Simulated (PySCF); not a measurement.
**isobutyric acid (C₄H₈O₂): electronic excitations at several levels of theory**

Aim: compute the electronic excitations of isobutyric acid (C₄H₈O₂) (`CC(C)C(=O)O`) at several levels, and see how far they spread and what each costs.

Computed with PySCF 2.14.0, with density-fitted response routines of our own, on a single molecule in the gas phase. Atoms are numbered from 0 throughout.

**Experimental background.**

From Muller, Mokrushina, Arlt, J. Chem. Eng. Data 57 (2012) 1231, supporting information: dipole moment (phase not stated) 1.09 D.

How close the calculation comes is told below.

### Step 1. Starting geometry

14 atoms, charge 0, multiplicity 1; geometry from: MMFF94s. The atoms were then displaced at random by about 0.03 Å, so the start is not that level's minimum.

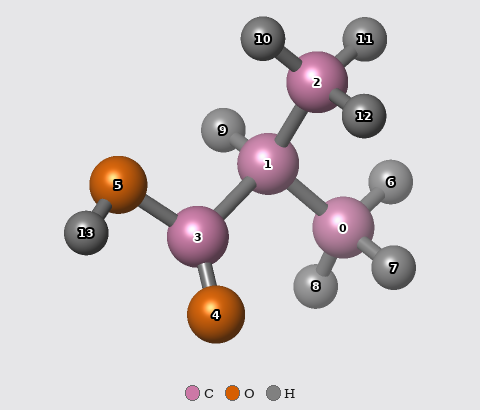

The starting geometry (carbon pink, oxygen orange, hydrogen grey), atoms numbered; sticks join atoms by distance.

### Step 2. Optimising the geometry at PBE0-D3(BJ)/def2-SVP

Job settings and geometry (Å):

```
{"job": {"xc": "PBE0", "basis": "def2-SVP", "d3": "d3bj", "grid": 1, "shake": 0.03, "kind": "geom"}, "charge": 0, "multiplicity": 1}
C     -0.404830     1.378330     0.270720
C     -0.245490     0.115130    -0.465220
C     -1.057790    -1.007180     0.191620
C      1.346280    -0.193960    -0.504030
O      2.123400     0.278690     0.148170
O      1.524800    -1.146790    -1.401020
H     -1.498650     1.717680     0.238970
H     -0.100630     1.423500     1.290210
H      0.091020     2.279540    -0.163720
H     -0.577180     0.234110    -1.465230
H     -0.888030    -1.954100    -0.292680
H     -2.052170    -0.778280     0.265790
H     -0.736980    -1.124470     1.217210
H      2.456830    -1.266030    -1.292530
```

Started as:

```bash
OMP_NUM_THREADS=1 python probes_run.py task.json out
```

One launch serves the whole session: the jobs run in the order shown.

The program printed:

```text
step   0  E = -307.11405467  max force = 0.197892
step   1  E = -307.14585595  max force = 0.036599
step   2  E = -307.14868677  max force = 0.030045
step   3  E = -307.15037515  max force = 0.010085
step   4  E = -307.15102551  max force = 0.004750
step   5  E = -307.15115887  max force = 0.002283
step   6  E = -307.15118568  max force = 0.000482
step   7  E = -307.15122952  max force = 0.003739
step   8  E = -307.15126379  max force = 0.005694
step   9  E = -307.15130138  max force = 0.003888
step  10  E = -307.15133033  max force = 0.000349
step  11  E = -307.15133291  max force = 0.000600
step  12  E = -307.15133714  max force = 0.001229
step  13  E = -307.15133786  max force = 0.000946
step  14  E = -307.15133851  max force = 0.000261
optimisation converged
```

Run time: 90 s. Hardware: 1 thread of Arm Neoverse V1, shared host; peak memory 0.48 GiB.

Relaxation path:

| step | energy from step 0 (eV) | largest force component (eV/Å) |
| --- | --- | --- |
| 0 | 0.0000 | 10.1760 |
| 1 | -0.8654 | 1.8820 |
| 2 | -0.9424 | 1.5450 |
| 3 | -0.9883 | 0.5186 |
| 4 | -1.0060 | 0.2443 |
| 5 | -1.0097 | 0.1174 |
| 6 | -1.0104 | 0.0248 |
| 7 | -1.0116 | 0.1923 |
| 8 | -1.0125 | 0.2928 |
| 9 | -1.0135 | 0.1999 |
| 10 | -1.0143 | 0.0179 |
| 11 | -1.0144 | 0.0309 |
| 12 | -1.0145 | 0.0632 |
| 13 | -1.0145 | 0.0486 |
| 14 | -1.0145 | 0.0134 |

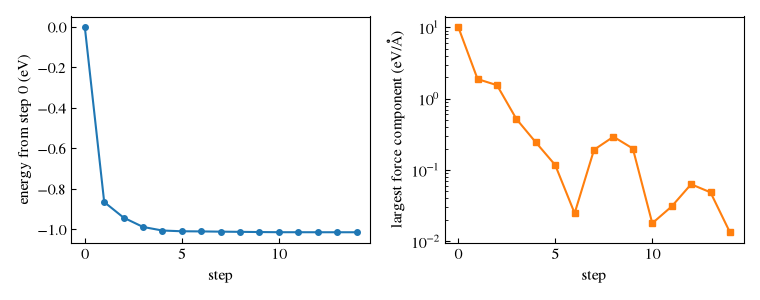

Energy and largest force along the relaxation.

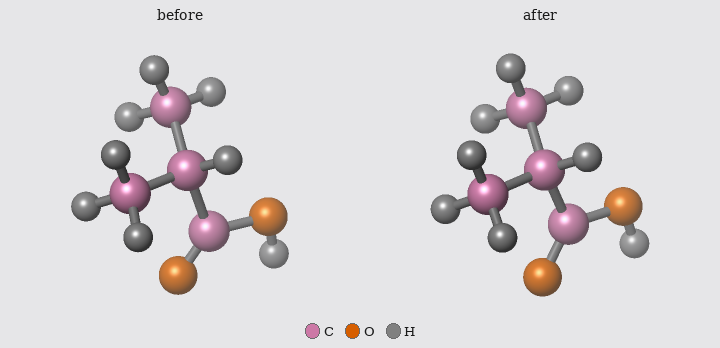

The geometry before (left) and after (right).

Distances of close pairs at the start and the end, largest changes first:

```
  bond  before (Å)  after (Å)  change (Å)
 C1–C3       1.622      1.512      -0.110
 C3–O4       1.119      1.203      +0.084
C2–H11       1.023      1.100      +0.077
 C0–C1       1.471      1.519      +0.048
 C0–H6       1.146      1.100      -0.046
 C1–H9       1.060      1.105      +0.045
 C0–H7       1.065      1.100      +0.035
O5–H13       0.946      0.969      +0.024
```

The end geometry stands in the next job.

| at the end point | value |
| --- | --- |
| point group (found at 0.08 Å tolerance) | C1 |
| rotational constants (GHz, main isotopes) | 4.947, 3.187, 2.204 |
| dipole moment (D) | 1.59 |

### Step 3. TDDFT and polarisability: HF/def2-SVPD

Job settings and geometry (Å):

```
{"job": {"kind": "uv", "xc": "HF", "basis": "def2-SVPD", "ip": true}, "charge": 0, "multiplicity": 1}
C     -0.408651     1.490868     0.242726
C     -0.229685     0.146504    -0.441005
C     -1.007379    -0.975885     0.250040
C      1.235186    -0.217725    -0.534737
O      2.143548     0.378731    -0.018581
O      1.432081    -1.322053    -1.270870
H     -1.473924     1.761966     0.283706
H     -0.017635     1.458681     1.270531
H      0.133076     2.286884    -0.287266
H     -0.587140     0.207480    -1.484690
H     -0.889505    -1.930438    -0.281144
H     -2.078660    -0.729063     0.286670
H     -0.657921    -1.111944     1.285834
H      2.387189    -1.487814    -1.262899
```

With the program's defaults for keys left out, this is: TDDFT HF/def2-SVPD, vertical, gas phase, core orbitals frozen in the response.

The program printed:

```text
final grid: 110224 points
cycle   1  E = -305.5106756621  dE =  1.159e+00  |g| = 8.256e-01  |ddm| = 4.522e+00
cycle   2  E = -305.6100588806  dE = -9.938e-02  |g| = 5.715e-01  |ddm| = 1.609e+00
cycle   3  E = -305.6690308084  dE = -5.897e-02  |g| = 8.292e-02  |ddm| = 8.433e-01
cycle   4  E = -305.6711508126  dE = -2.120e-03  |g| = 3.449e-02  |ddm| = 1.860e-01
cycle   5  E = -305.6714560644  dE = -3.053e-04  |g| = 8.854e-03  |ddm| = 6.225e-02
cycle   6  E = -305.6715001176  dE = -4.405e-05  |g| = 4.036e-03  |ddm| = 2.447e-02
cycle   7  E = -305.6715124586  dE = -1.234e-05  |g| = 1.299e-03  |ddm| = 1.578e-02
cycle   8  E = -305.6715136634  dE = -1.205e-06  |g| = 3.691e-04  |ddm| = 4.512e-03
cycle   9  E = -305.6715137455  dE = -8.208e-08  |g| = 7.236e-05  |ddm| = 1.457e-03
cycle  10  E = -305.6715137488  dE = -3.326e-09  |g| = 1.828e-05  |ddm| = 2.977e-04
cycle  11  E = -305.6715137490  dE = -1.846e-10  |g| = 4.753e-06  |ddm| = 7.581e-05
converged SCF energy = -305.6715137490

Static polarisability (au): isotropic 52.611, principal 45.547 55.617 56.670

Singlet excitations
state   eV       nm        f      main configurations
  1   6.7086    184.8   0.00110   H->L+7 0.30, H->L+5 0.25
  2   9.4002    131.9   0.12884   H->L 0.40, H-1->L+7 0.10, H-1->L+5 0.10
  3   9.8517    125.9   0.13204   H->L 0.36, H-1->L+5 0.12, H-1->L+7 0.11
  4   9.9126    125.1   0.00066   H-1->L 0.44, H-2->L 0.14, H-1->L+1 0.09
  5  10.3187    120.2   0.00750   H-4->L+7 0.11, H-4->L+5 0.11
  6  10.7285    115.6   0.01915   H-2->L 0.19, H->L+1 0.17, H-2->L+1 0.14
  7  10.9180    113.6   0.04291   H->L+1 0.24, H-3->L 0.09
  8  11.0014    112.7   0.06172   H-3->L 0.22, H-3->L+1 0.21
  9  11.0901    111.8   0.02533   H->L+3 0.49, H->L+2 0.11, H->L+6 0.10
 10  11.1914    110.8   0.05483   H->L+2 0.28, H->L+3 0.15, H->L+4 0.09

Triplet excitations (Tamm-Dancoff, eV): 6.2034 6.3821 9.2518 9.5147
Vertical ionisation energy (delta-SCF) = 9.2860 eV
```

Wall time 39 s (1 thread of Arm Neoverse V1, shared host); peak memory 0.7 GiB.

Frontier orbitals and where they lie:

| orbital | eV | atoms |
| --- | --- | --- |
| HOMO−3 | -13.60 | C0 24 %, C2 19 %, C1 16 % |
| HOMO−2 | -13.39 | C1 20 %, C0 17 %, O5 12 % |
| HOMO−1 | -13.19 | O4 42 %, O5 16 %, C3 12 % |
| HOMO | -12.23 | O4 54 %, C1 13 %, C3 11 % |
| LUMO | 2.36 | O5 29 %, C3 18 %, O4 10 % |
| LUMO+1 | 2.97 | O5 19 %, C0 13 %, H6 11 % |
| LUMO+2 | 3.34 | C2 14 %, O4 12 %, C0 12 % |

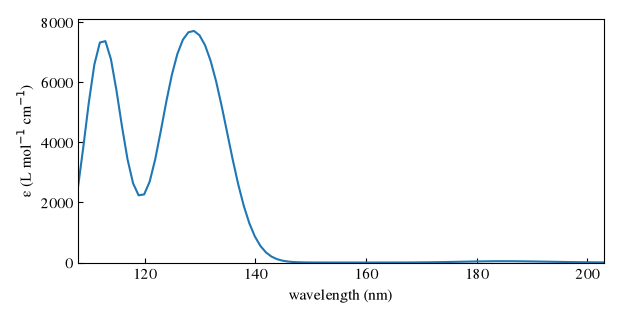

Absorption spectrum: each of the 10 states is a Gaussian band of 0.4 eV half-width at 1/e. Beyond the last state computed it falls off for lack of states.

Further results of this job:

```
           property  computed  measured
  dipole moment (D)      1.97      1.09
polarisability (Å³)      7.80         –
 HOMO–LUMO gap (eV)     14.59         –
      −ε(HOMO) (eV)     12.23         –
```

Measured: unstated (gas or solution; conformer average); Muller, Mokrushina, Arlt, J. Chem. Eng. Data 57 (2012) 1231, supporting information.

### Step 4. Ultraviolet spectrum: LDA/def2-SVPD

The job, as its differences from that of step 3:

```diff
@@ -1,2 +1,2 @@
-{"job": {"kind": "uv", "xc": "HF", "basis": "def2-SVPD", "ip": true}, "charge": 0, "multiplicity": 1}
+{"job": {"kind": "uv", "xc": "LDA", "basis": "def2-SVPD", "ip": true}, "charge": 0, "multiplicity": 1}
 C     -0.408651     1.490868     0.242726
```

With the program's defaults for keys left out, this is: TDDFT LDA/def2-SVPD, vertical, gas phase, core orbitals frozen in the response.

The program printed:

```text
coarse grid: 11480 points
cycle   1  E = -304.6917738765  dE =  6.250e-01  |g| = 1.014e+00  |ddm| = 5.287e+00
cycle   2  E = -303.8130594944  dE =  8.787e-01  |g| = 2.272e+00  |ddm| = 5.609e+00
cycle   3  E = -304.8338142477  dE = -1.021e+00  |g| = 5.913e-01  |ddm| = 4.965e+00
cycle   4  E = -304.9039799035  dE = -7.017e-02  |g| = 1.130e-01  |ddm| = 6.434e-01
cycle   5  E = -304.9051614860  dE = -1.182e-03  |g| = 7.038e-02  |ddm| = 1.728e-01
cycle   6  E = -304.9062691508  dE = -1.108e-03  |g| = 1.180e-02  |ddm| = 8.759e-02
cycle   7  E = -304.9063009159  dE = -3.177e-05  |g| = 3.328e-03  |ddm| = 2.394e-02
cycle   8  E = -304.9063034082  dE = -2.492e-06  |g| = 8.288e-04  |ddm| = 5.893e-03
final grid: 110224 points
cycle   9  E = -304.9836106217  dE = -5.209e-05  |g| = 4.308e-03  |ddm| = 1.216e-01
cycle  10  E = -304.9836007415  dE =  9.880e-06  |g| = 8.018e-03  |ddm| = 1.397e-02
cycle  11  E = -304.9836139429  dE = -1.320e-05  |g| = 2.321e-03  |ddm| = 9.228e-03
cycle  12  E = -304.9836150037  dE = -1.061e-06  |g| = 3.580e-04  |ddm| = 2.612e-03
cycle  13  E = -304.9836150257  dE = -2.202e-08  |g| = 1.372e-04  |ddm| = 6.277e-04
cycle  14  E = -304.9836150295  dE = -3.812e-09  |g| = 3.470e-05  |ddm| = 1.963e-04
cycle  15  E = -304.9836150297  dE = -2.128e-10  |g| = 1.267e-05  |ddm| = 6.132e-05
converged SCF energy = -304.9836150297

Static polarisability (au): isotropic 60.274, principal 50.684 63.617 66.520

Singlet excitations
state   eV       nm        f      main configurations
  1   5.5300    224.2   0.00084   H->L 1.00
  2   6.3934    193.9   0.03935   H->L+1 0.98
  3   6.9905    177.4   0.01973   H->L+2 0.95
  4   7.1300    173.9   0.01783   H-2->L 0.73, H-1->L 0.17, H-3->L 0.09
  5   7.2752    170.4   0.01150   H-3->L 0.86, H-2->L 0.11
  6   7.5396    164.4   0.00670   H->L+3 0.99
  7   7.6891    161.2   0.00492   H-4->L 0.79
  8   7.7412    160.2   0.01335   H->L+4 0.94
  9   7.7970    159.0   0.00908   H-1->L+1 0.84, H-4->L 0.08
 10   8.0654    153.7   0.01361   H-2->L+1 0.93

Triplet excitations (Tamm-Dancoff, eV): 5.0831 6.2137 6.2768 6.8731
Vertical ionisation energy (delta-SCF) = 10.2159 eV
Vertical electron affinity (delta-SCF) = -1.7424 eV
```

It took 69 s on 1 thread of Arm Neoverse V1, shared host; peak memory 0.58 GiB.

In short: HOMO -6.65 eV, LUMO -1.36 eV; lowest singlet 5.53 eV.

### Step 5. TDDFT and polarisability: PBE/def2-SVPD

The job, as its differences from that of step 4:

```diff
@@ -1,2 +1,2 @@
-{"job": {"kind": "uv", "xc": "LDA", "basis": "def2-SVPD", "ip": true}, "charge": 0, "multiplicity": 1}
+{"job": {"kind": "uv", "xc": "PBE", "basis": "def2-SVPD", "ip": true}, "charge": 0, "multiplicity": 1}
 C     -0.408651     1.490868     0.242726
```

With the program's defaults for keys left out, this is: TDDFT PBE/def2-SVPD, vertical, gas phase, core orbitals frozen in the response.

The program printed:

```text
coarse grid: 11480 points
cycle   1  E = -306.8588785792  dE =  6.327e-01  |g| = 1.008e+00  |ddm| = 5.215e+00
cycle   2  E = -305.9696771775  dE =  8.892e-01  |g| = 2.272e+00  |ddm| = 5.887e+00
cycle   3  E = -306.9963802376  dE = -1.027e+00  |g| = 5.887e-01  |ddm| = 5.303e+00
cycle   4  E = -307.0664199397  dE = -7.004e-02  |g| = 1.154e-01  |ddm| = 6.601e-01
cycle   5  E = -307.0677619637  dE = -1.342e-03  |g| = 6.879e-02  |ddm| = 1.717e-01
cycle   6  E = -307.0688444866  dE = -1.083e-03  |g| = 1.153e-02  |ddm| = 8.791e-02
cycle   7  E = -307.0688751526  dE = -3.067e-05  |g| = 3.183e-03  |ddm| = 2.326e-02
cycle   8  E = -307.0688774278  dE = -2.275e-06  |g| = 8.305e-04  |ddm| = 5.657e-03
final grid: 110224 points
cycle   9  E = -307.1430617043  dE = -7.848e-06  |g| = 1.876e-02  |ddm| = 1.465e-01
cycle  10  E = -307.1427652362  dE =  2.965e-04  |g| = 4.254e-02  |ddm| = 6.386e-02
cycle  11  E = -307.1431239415  dE = -3.587e-04  |g| = 7.712e-03  |ddm| = 4.742e-02
cycle  12  E = -307.1431360741  dE = -1.213e-05  |g| = 9.872e-04  |ddm| = 7.651e-03
cycle  13  E = -307.1431362505  dE = -1.764e-07  |g| = 2.796e-04  |ddm| = 1.206e-03
cycle  14  E = -307.1431362684  dE = -1.787e-08  |g| = 4.728e-05  |ddm| = 5.197e-04
cycle  15  E = -307.1431362689  dE = -4.844e-10  |g| = 1.696e-05  |ddm| = 1.209e-04
converged SCF energy = -307.1431362689

Static polarisability (au): isotropic 59.629, principal 50.000 62.979 65.908

Singlet excitations
state   eV       nm        f      main configurations
  1   5.5571    223.1   0.00089   H->L 1.00
  2   6.2669    197.8   0.04124   H->L+1 0.98
  3   6.8522    180.9   0.01628   H->L+2 0.97
  4   7.3425    168.9   0.01080   H-2->L 0.70, H-1->L 0.10, H-3->L 0.10
  5   7.3661    168.3   0.01082   H->L+3 0.93
  6   7.4721    165.9   0.01375   H-3->L 0.83, H-2->L 0.12
  7   7.5723    163.7   0.01143   H->L+4 0.95
  8   7.6363    162.4   0.00776   H-1->L+1 0.88
  9   7.8612    157.7   0.01025   H-4->L 0.83
 10   8.0279    154.4   0.04458   H->L+5 0.39, H-1->L 0.24, H-1->L+2 0.13

Triplet excitations (Tamm-Dancoff, eV): 5.0481 6.0702 6.1356 6.7346
Vertical ionisation energy (delta-SCF) = 10.0199 eV
```

Wall time 64 s (1 thread of Arm Neoverse V1, shared host); peak memory 0.58 GiB.

This run: HOMO -6.45 eV, LUMO -1.10 eV; lowest singlet 5.56 eV.

(Part 1 of 2 ends here.)
